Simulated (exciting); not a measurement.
## K2HfF6: the F K edge from the Bethe–Salpeter equation

How far do the exchange and direct terms reshape the F K edge of K2HfF6?

Method: X-ray absorption, core-level Bethe-Salpeter equation, exchange and statically screened direct term, Tamm-Dancoff, all-electron LAPW+lo LDA, in exciting sodium.

**1. Set-up**

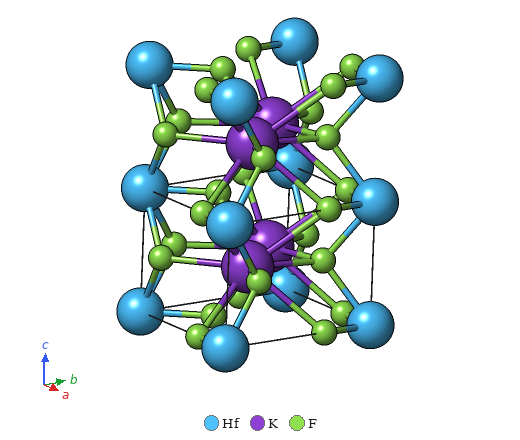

Start, viewed slightly off an axis; hafnium blue, potassium purple, fluorine green. 1×1×2 cells are drawn. Some periodic images of atoms are drawn too.

As a file:

```
Hf K F
1.0
     6.52045    0.00000    0.00000
    -3.26022    5.64687    0.00000
     0.00000    0.00000    3.50025
Hf K F
1 2 6
Direct
  0.00000 0.00000 0.00000
  0.33333 0.66667 0.50000
  0.66667 0.33333 0.50000
  0.00000 0.68180 0.00000
  0.31820 0.31820 0.00000
  0.68180 0.00000 0.00000
  0.21636 0.00000 0.50000
  0.78364 0.78364 0.50000
  0.00000 0.21636 0.50000
```

Differences between curves are given as r.m.s. difference over r.m.s. height.

**2. Ground state**

The species files are the program's own, with muffin-tin radii set in the input.

The input, input.xml:

```
<input>
  <title>K2HfF6</title>
  <structure speciespath="." autormt="false" epslat="1.0e-5">
    <crystal>
      <basevect>12.3218615626 0.0000000000 0.0000000000</basevect>
      <basevect>-6.1609307813 10.6710451350 0.0000000000</basevect>
      <basevect>0.0000000000 0.0000000000 6.6145138665</basevect>
    </crystal>
    <species speciesfile="Hf.xml" rmt="2.205">
      <atom coord="0.0000000000 0.0000000000 0.0000000000"/>
    </species>
    <species speciesfile="K.xml" rmt="2.425">
      <atom coord="0.3333333333 0.6666666667 0.5000000000"/>
      <atom coord="0.6666666667 0.3333333333 0.5000000000"/>
    </species>
    <species speciesfile="F.xml" rmt="1.598">
      <atom coord="0.0000000000 0.6818050000 0.0000000000"/>
      <atom coord="0.3181950000 0.3181950000 0.0000000000"/>
      <atom coord="0.6818050000 0.0000000000 0.0000000000"/>
      <atom coord="0.2163610000 0.0000000000 0.5000000000"/>
      <atom coord="0.7836390000 0.7836390000 0.5000000000"/>
      <atom coord="0.0000000000 0.2163610000 0.5000000000"/>
    </species>
  </structure>
  <groundstate do="fromscratch" xctype="LDA_PW" ngridk="3 3 4" rgkmax="6.5" gmaxvr="14" nempty="8" swidth="0.001" maxscl="100" epsengy="1e-5"/>
</input>
```

Started as:

```sh
$ OMP_NUM_THREADS=1 mpirun -n 2 exciting
```

The log of the run:

```text
EXCITING SODIUM started
********************************************************************************
* Ground-state run starting from atomic densities                              *
********************************************************************************
+ Starting initialization                                                      +
 Lattice vectors (cartesian) :
     12.3218615626      0.0000000000      0.0000000000
     -6.1609307813     10.6710451350      0.0000000000
      0.0000000000      0.0000000000      6.6145138665
 Reciprocal lattice vectors (cartesian) :
      0.5099217578      0.2944034641     -0.0000000000
      0.0000000000      0.5888069283      0.0000000000
      0.0000000000     -0.0000000000      0.9499088571
 Unit cell volume                           :     869.7235166286
 Brillouin zone volume                      :       0.2852058254
 Species :    1 (Hf)
     parameters loaded from                 :    Hf.xml
     name                                   :    hafnium
     nuclear charge                         :     -72.00000000
     electronic charge                      :      72.00000000
     atomic mass                            :  325367.36570000
     muffin-tin radius                      :       2.20500000
     # of radial points in muffin-tin       :     600
     atomic positions (lattice) :
       1 :   0.00000000  0.00000000  0.00000000
 Species :    2 (K)
     parameters loaded from                 :    K.xml
     name                                   :    potassium
     nuclear charge                         :     -19.00000000
     electronic charge                      :      19.00000000
     atomic mass                            :   71271.84085000
     muffin-tin radius                      :       2.42500000
     # of radial points in muffin-tin       :     350
     atomic positions (lattice) :
       1 :   0.33333333  0.66666667  0.50000000
       2 :   0.66666667  0.33333333  0.50000000
 Species :    3 (F)
     parameters loaded from                 :    F.xml
     name                                   :    fluorine
     nuclear charge                         :      -9.00000000
     electronic charge                      :       9.00000000
     atomic mass                            :   34631.97043000
     muffin-tin radius                      :       1.59800000
     # of radial points in muffin-tin       :     250
     atomic positions (lattice) :
       1 :   0.00000000  0.68180500  0.00000000
       2 :   0.31819500  0.31819500  0.00000000
       3 :   0.68180500  0.00000000  0.00000000
       4 :   0.21636100  0.00000000  0.50000000
       5 :   0.78363900  0.78363900  0.50000000
       6 :   0.00000000  0.21636100  0.50000000
 Total number of atoms per unit cell        :       9
 Spin treatment                             :    spin-unpolarised
 Number of Bravais lattice symmetries       :      24
 Number of crystal symmetries               :      12
 k-point grid                               :       3    3    4
 Total number of k-points                   :      12
 k-point set is reduced with crystal symmetries
 R^MT_min * |G+k|_max (rgkmax)              :       6.50000000
 Species with R^MT_min                      :       3 (F)
 Maximum |G+k| for APW functions            :       4.06758448
 Maximum |G| for potential and density      :      14.00000000
 G-vector grid sizes                        :      60    60    30
 Total number of G-vectors                  :   40301
 Maximum angular momentum used for
     APW functions                          :       8
     computing H and O matrix elements      :       8
     potential and density                  :       8
     inner part of muffin-tin               :       2
 Total nuclear charge                       :    -164.00000000
 Total electronic charge                    :     164.00000000
 Total core charge                          :      78.00000000
 Total valence charge                       :      86.00000000
 Number of empty states                     :       8
 Total number of valence states             :      52
 Maximum Hamiltonian size                   :    1069
 Maximum number of plane-waves              :     996
 Total number of local-orbitals             :      73
 Exchange-correlation type                  :       3
     Perdew-Wang, Phys. Rev. B 45, 13244 (1992)
 Smearing scheme                            :    Gaussian
 Smearing width                             :       0.00100000
 Using multisecant Broyden potential mixing
+ Ending initialization                                                        +
********************************************************************************
* Groundstate module started                                                   *
********************************************************************************
 Output level for this task is set to normal
+ Self-consistent loop started                                                 +
 Density and potential initialised from atomic data
+ SCF iteration number :    1                                                  +
 Total energy                               :    -16871.55056444
 _______________________________________________________________
 Fermi energy                               :         0.06830536
 Kinetic energy                             :     18695.04263037
 Coulomb energy                             :    -35141.89742427
 Exchange energy                            :      -410.28015246
 Correlation energy                         :       -14.41561808
 DOS at Fermi energy (states/Ha/cell)       :         0.00000000
 Electron charges :
     core                                   :        78.00000000
     core leakage                           :         0.00003404
     valence                                :        86.00000000
     interstitial                           :         9.63833355
     charge in muffin-tin spheres :
                  atom     1    Hf          :        68.23018727
                  atom     2     K          :        17.56075878
                  atom     3     K          :        17.56075878
                  atom     4     F          :         8.51277623
                  atom     5     F          :         8.51277623
                  atom     6     F          :         8.51277623
                  atom     7     F          :         8.49054431
                  atom     8     F          :         8.49054431
                  atom     9     F          :         8.49054431
     total charge in muffin-tins            :       154.36166645
     total charge                           :       164.00000000
 Estimated fundamental gap                  :         0.31912763
        valence-band maximum at    3      0.3333  0.3333  0.0000
     conduction-band minimum at    1      0.0000  0.0000  0.0000
[... further iterations ...]
| Convergence targets achieved. Performing final SCF iteration                 +
 Total energy                               :    -16886.79853591
 _______________________________________________________________
 Fermi energy                               :         0.12279679
 Kinetic energy                             :     18677.14035592
 Coulomb energy                             :    -35140.19642042
 Exchange energy                            :      -409.36604106
 Correlation energy                         :       -14.37643035
 DOS at Fermi energy (states/Ha/cell)       :         0.00000000
 Electron charges :
     core                                   :        78.00000000
     core leakage                           :         0.00003277
     valence                                :        86.00000000
     interstitial                           :        10.70796893
     charge in muffin-tin spheres :
                  atom     1    Hf          :        68.68372069
                  atom     2     K          :        17.61792863
                  atom     3     K          :        17.61792863
                  atom     4     F          :         8.22191124
                  atom     5     F          :         8.22191124
                  atom     6     F          :         8.22191124
                  atom     7     F          :         8.23557314
                  atom     8     F          :         8.23557314
                  atom     9     F          :         8.23557314
     total charge in muffin-tins            :       153.29203107
     total charge                           :       164.00000000
 Estimated fundamental gap                  :         0.23871001
        valence-band maximum at   11      0.3333  0.3333  0.5000
     conduction-band minimum at    1      0.0000  0.0000  0.0000
+ Self-consistent loop stopped                                                 +
 STATE.OUT is written
********************************************************************************
* Groundstate module stopped                                                   *
********************************************************************************
 Total time spent (seconds)                 :       239.92
| EXCITING SODIUM stopped                                                      =
```

Elapsed: 4 min, on 2 MPI ranks of Arm Neoverse V2, shared host.

The mesh shows a gap of 6.50 eV. Core levels (Dirac, from the valence top):

```
atom  level  energy (eV)
   F  1s1/2       -647.1
```

**3. A richer basis for the empty states**

Each species file gets more local orbitals, built from u and its energy derivative at 0.15 Ha and u at 0.9 Ha.

input.xml is that of step 2.

The input, SPECIES.xml, added lines:

```
<lo l="L">  <!-- L = 0, 1, 2, and 3 from Cs on -->
  <wf matchingOrder="0" trialEnergy="0.1500" searchE="false"/>
  <wf matchingOrder="1" trialEnergy="0.1500" searchE="false"/>
  <wf matchingOrder="0" trialEnergy="0.9000" searchE="false"/>
</lo>
```

Started as:

```sh
$ OMP_NUM_THREADS=1 mpirun -n 2 exciting
```

The log of the run:

```text
EXCITING SODIUM started
********************************************************************************
* Ground-state run starting from atomic densities                              *
********************************************************************************
+ Starting initialization                                                      +
[... lattice and species ...]
 Spin treatment                             :    spin-unpolarised
 Number of Bravais lattice symmetries       :      24
[...]
valence-band maximum at   12      0.6667  0.6667  0.5000
     conduction-band minimum at    1      0.0000  0.0000  0.0000
+ Self-consistent loop stopped                                                 +
 STATE.OUT is written
********************************************************************************
* Groundstate module stopped                                                   *
********************************************************************************
 Total time spent (seconds)                 :       267.25
| EXCITING SODIUM stopped                                                      =
[key lines of the parts left out:]
Total energy                               :    -16886.80129174
Fermi energy                               :         0.12332174
```

It took 4.5 min on 2 MPI ranks.

Against the first ground state the total energy moves by -8 meV an atom and the gap by -0.02 eV.

(Part 1 of 2 ends here.)

[Banner, clock and machine lines of the logs are left out without a mark of their own.]

[Logs are printed without paths, hosts, clocks, repeated set-up lines and the standing remarks that a program may print on its own settings, such as how far it seeks lower states.]

[Hosts, paths, dates, database ids (printed as entryN), source tags and the programs' standing remarks are cut or masked in the printed files.]
